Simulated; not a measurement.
# The antisite Ca_Mg (site 1) in CaMg3Si4O12 (C2) at charge 0, part 2 of 2

One charge state (0) of a antisite in CaMg3Si4O12 (C2), run in a cell of 80 host atoms with 1 Mg taken out and 1 Ca put in.

Plane-wave PAW DFT, PBEsol; relaxation and single points of a defect supercell.

So far: The structure; Geometry, PBEsol.

### 3. Single point on the relaxed structure

Level of this step: plane-wave PAW DFT, PBEsol; single point of a neutral defect supercell on the structure relaxed with PBEsol.

Defect states can disperse in a cell of this size, so the energy is taken again at a 2×2×2 shifted mesh, on the relaxed structure. This run also reports how far each state near the gap is spread.

The sampling is now a 2×2×2 shifted mesh.

File q0.point/input.yaml:

```yaml
crystal:
  checkpoint: "../q0.relax.run"
  host: checkpoint
basis:
  ecutwfc: 420
  xc_grid: 2
hamiltonian:
  xc: pbesol
kpoints:
  mp_grid: { grid: [2, 2, 2], shift: [0.5, 0.5, 0.5] }
scf:
  occupations: { method: fermi_dirac, width: 0.01 }
  max_iter: 60
output:
  forces: true
  eigenvalues: true
  charged_corrections:
    epsilon: [[2.95, 0.0, 0.03], [0.0, 2.96, 0.0], [0.03, 0.0, 3.03]]
    static_epsilon: [[8.32, 0.0, -0.49], [0.0, 8.02, 0.0], [-0.49, 0.0, 7.21]]
    defect_position: [0.548145, 0.451855, 0.548145]
  eigenstates: { localisation: true }
  populations: true
  band_densities: [{ bands: [v1, v1] }, { bands: [c1, c1] }]
  write_density: true
  write_potential: true
  volumetric_format: npy
  elf: true
checkpoint:
  read: "../q0.relax.run"
  write: "../q0.point.run"
  compress: false
  write_wavefunctions: false
  write_every: 100000
```

Run with:

```bash
> dft run input.yaml --threads 4 --pin off --max-ram 7536MiB --backend cpu --events-out ev --progress --plain --runs-dir out
```

Numbers of over 12 decimals in the logs are rounded to 6 here.

Output:

```text
[...]
crystal.checkpoint: the structure is that of <dir>, a `relax` run, at its step 6: its result, under pbesol at a charge of 0 e; 80 atoms read, 0 with a starting moment; crystal.structure_sha256 for this input is
[...]
Crystal: 80 atoms, lattice volume = 867.851 Å³
Basis set: ecut = 420 eV, 16945 PW (Γ), exchange–correlation on 144×144×180 points (8 copies of the dense FFT grid, shifted against one another)
Bands: 336, of which v1, the nominal top of the filled ones, is band 256 counted from 1 (255 counted from 0)
Symmetry: 1 space group operations
[...]
k-points: 4 of 8 (time reversal used)
[...]
SCF iter   5: F=-66977.323836 eV  HF=-66977.323836 eV  |F-HF|=1.08e-8  |Δ(HF+E_count)|=   7.52e-8  Δρ=2.93e-6  dr2=5.90e-8  ethr=1.95e-11  ⟨swp⟩=11.0  Hψ=8708  notcnv=0
SCF 1 converged in 5 iterations: F = -66977.323836 eV  dr2 = 5.90e-8
[...]
SCF converged after 5 iterations
Free energy (F): -66977.323836 eV
[...]
Internal energy: -66977.323836 eV  (E = F + TS)
E sigma→0 (E₀):  -66977.323836 eV
Fermi energy:    8.402943 eV
[...]
--- Forces (eV/Å), atoms counted from 1 ---
  atom   1  Ca     0.00072798     0.00434639    -0.00212481
  atom   2  Ca     0.00260187     0.00148072    -0.00741025
  [... 3 atoms left out ...]
  atom   6  Mg     0.00081673     0.00182822    -0.00798049
  atom   7  Mg     0.00139561     0.00200352     0.00715658
  [... 4 atoms left out ...]
  atom  12  Ca    -0.00020604    -0.00291390     0.00001906
  atom  13  Mg    -0.00188044    -0.00389935     0.00037118
  [... 21 atoms left out ...]
  atom  35  O     -0.00084727     0.00329204    -0.00133085
  [... 2 atoms left out ...]
  atom  38  O      0.00454529     0.00030923    -0.00423739
  [... 4 atoms left out ...]
  atom  43  O     -0.00039823     0.00282264     0.00049991
  [... 2 atoms left out ...]
  atom  46  O      0.00151580     0.00620180     0.00110363
  [... 13 atoms left out ...]
  atom  60  O     -0.00054332     0.00181962    -0.00666194
  [... 3 atoms left out ...]
  atom  64  O     -0.00053029    -0.00070954     0.00294263
  [... 16 atoms left out ...]
  max |Σ_I F_I| component: 1.93e-4 eV/Å
--- Band table (eV) ---
[...]
[... further k-points left out ...]
--- Löwdin populations: 80 sites ---
  site symbol       q [e]
     0     Ca      8.2381
     1     Ca      8.2407
  [... 3 atoms left out ...]
     5     Mg      8.4011
     6     Mg      8.4011
  [... 4 atoms left out ...]
    11     Ca      8.2728
    12     Mg      8.3610
  [... 21 atoms left out ...]
    34      O      7.0278
  [... 2 atoms left out ...]
    37      O      7.0278
  [... 4 atoms left out ...]
    42      O      7.0601
  [... 2 atoms left out ...]
    45      O      7.0601
  [... 13 atoms left out ...]
    59      O      7.0009
  [... 3 atoms left out ...]
    63      O      7.0009
  [... 16 atoms left out ...]
  spilling = 0.011832 (of n_electrons = 512.000000)
--- Band densities, each state counted as filled ---
  window                                       electrons  max residual (eV)  cut levels
  bands: [v1, v1]                               2.000000             1.9e-9           0
  bands: [c1, c1]                               2.000000             1.4e-4           0
```

It took 89 s on 4 threads of Arm Neoverse V2, shared host; peak memory 4.9 GiB.

In the SCF lines HF is the Harris–Foulkes energy and dr2 the Hartree energy of the density residual, in eV; the loop may stop once dr2 is under the threshold and the program's other checks hold. Hψ counts applications of the Hamiltonian.

Under PBEsol at a 2×2×2 shifted mesh the largest force component on this structure is 0.02 eV/Å.

From eigenstates.tsv, first k-point; energies on the run's zero. The participation number counts the atoms that a state is spread over, of 80; bands count from 0.

| spin | band | energy (eV) | occupation | participation | largest share on | share |
| --- | --- | --- | --- | --- | --- | --- |
| both | 250 | 5.600 | 2.00 | 19.0 | O57 | 0.12 |
| both | 251 | 5.641 | 2.00 | 17.2 | O59 | 0.12 |
| both | 252 | 5.694 | 2.00 | 15.1 | O63 | 0.13 |
| both | 253 | 5.703 | 2.00 | 11.3 | O49 | 0.18 |
| both | 254 | 5.748 | 2.00 | 16.6 | O58 | 0.12 |
| both | 255 | 5.788 | 2.00 | 10.5 | O61 | 0.20 |
| both | 256 | 11.009 | 0.00 | 63.7 | Mg14 | 0.04 |
| both | 257 | 12.247 | 0.00 | 38.8 | Mg13 | 0.07 |
| both | 258 | 12.437 | 0.00 | 37.2 | Mg14 | 0.07 |
| both | 259 | 12.584 | 0.00 | 35.2 | Mg15 | 0.07 |
| both | 260 | 12.846 | 0.00 | 53.4 | Ca3 | 0.06 |

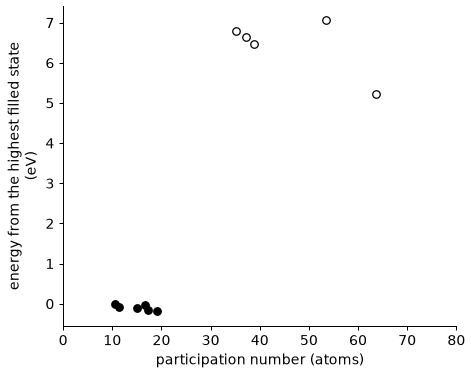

States next to the filling edge at the first k-point: energy against spread. Filled marks are occupied, open marks empty.

Under PBEsol at the first k-point of a 2×2×2 shifted mesh, the highest filled state is spread over 11 of 80 atoms, and the lowest empty one, 5.22 eV above it, is spread over 64 of 80 atoms.

Valence electrons by atom (Löwdin), nearest atoms first, with the excess over far atoms of the same element, which can also hold differences between inequivalent host sites (the log counts sites from 0):

| atom | distance from the centre (Å) | electrons | excess |
| --- | --- | --- | --- |
| Ca12 | 0.01 | 8.273 | 0.034 |
| O60 | 2.19 | 7.001 | 0.028 |
| O64 | 2.19 | 7.001 | 0.028 |
| O35 | 2.23 | 7.028 | 0.055 |
| O38 | 2.23 | 7.028 | 0.055 |
| O43 | 2.30 | 7.060 | 0.087 |
| O46 | 2.30 | 7.060 | 0.087 |
| Mg7 | 3.15 | 8.401 | 0.015 |

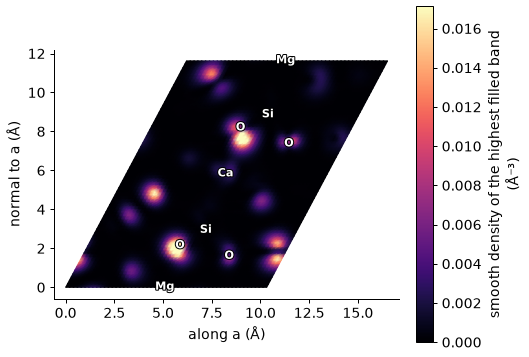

Smooth density of the highest filled band in the ac plane at fractional y = 0.452, through the centre, with atoms of Mg and Ca and Si and O within 0.45 Å of it.

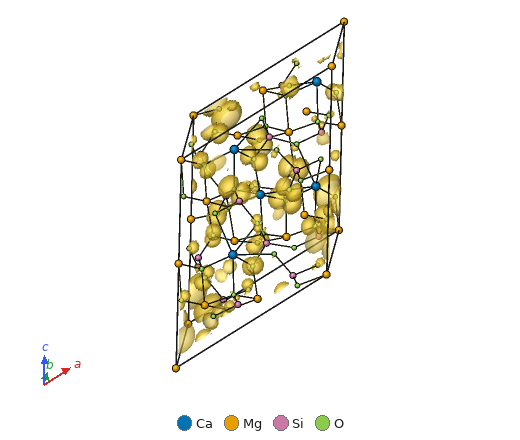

Surface of smooth density of the highest filled band = 0.01 Å⁻³, which holds about 70 % of the integral of its size. Bonds to atoms that aren't drawn are left out.

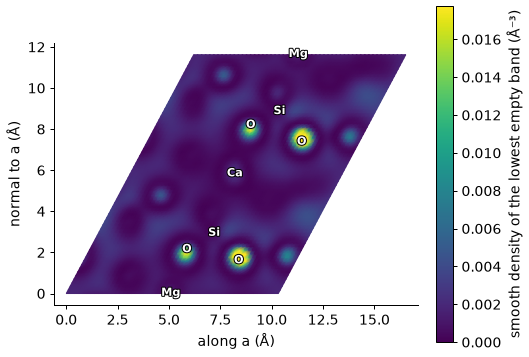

Smooth density of the lowest empty band in the ac plane at fractional y = 0.452, through the centre, with atoms of Mg and Ca and Si and O within 0.45 Å of it.

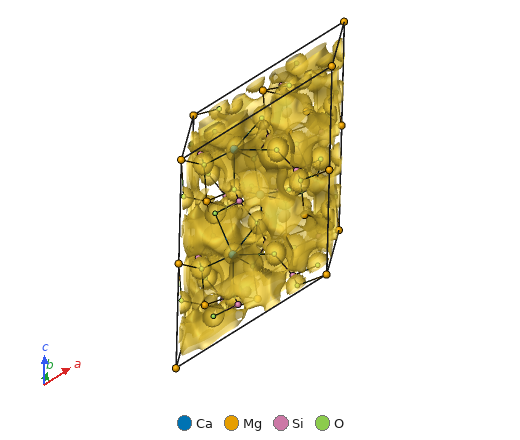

Surface of smooth density of the lowest empty band = 0.0022 Å⁻³, which holds about 70 % of the integral of its size. Bonds to atoms that aren't drawn are left out.

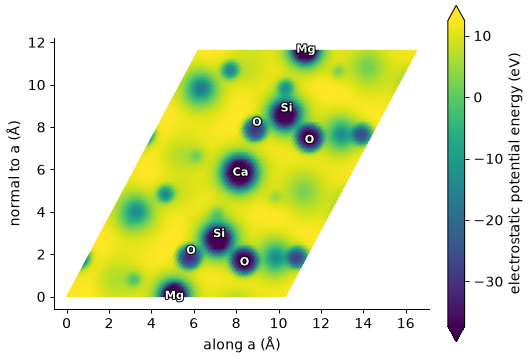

Electrostatic potential energy in the ac plane at fractional y = 0.452, through the centre, with atoms of Mg and Ca and Si and O within 0.45 Å of it. With pseudopotentials it is smooth inside the atoms' cores, unlike the true potential.

### 4. What came out

| Item | Value |
| --- | --- |
| charge | 0 |
| total moment | none, the run has no spin polarisation |
| energy gained in the first finished relaxation of this state as set up | 3.21 eV, from the randomly displaced start |
| largest displacement from the ideal sites | 0.18 Å |
| neighbours of Ca12 | O 2.18, O 2.18, O 2.23, O 2.23, O 2.31, O 2.31 Å |
| move of Ca12 off its site | 0.00 Å |
| highest filled state at the first k-point | spread over 11 of 80 atoms |
| lowest empty state at the first k-point | 5.22 eV above it, spread over 64 of 80 atoms |

What this shows: At charge 0 the cell relaxes by 3.21 eV from its start (a figure that depends in part on that start) in its first finished relaxation; after the last one (PBEsol) atoms stand up to 0.18 Å from the ideal sites; at the first k-point the highest filled state is spread over 11 of 80 atoms and the lowest empty one lies 5.22 eV above it. place-levels (PBEsol) holds charge 0 at 0 μB, and puts (+1/0) at 0.00 eV (with band filling) and (0/−1) at 4.85 eV (with band filling) above the valence top, with a gap of 4.79 eV. The energy fell by 3.214 eV from the randomly displaced start; against the sites as typed, O60 ends farthest off, by 0.18 Å, once the mean shift is taken out. What this leaves open: PBEsol makes the gap too small and tends to spread out bound carriers.

[Logs are printed without paths, hosts, clocks, repeated set-up lines and the standing remarks that a program may print on its own settings, such as how far it seeks lower states.]

[Hosts, paths, dates, database ids (printed as entryN), source tags and the programs' standing remarks are cut or masked in the printed files.]

[A defect's name tells the site on which it was built; relaxed atoms can leave that site.]

[For some hosts the program warned that the k-mesh of the response run may be too coarse for force constants and the static dielectric constant; such warnings are not shown here.]
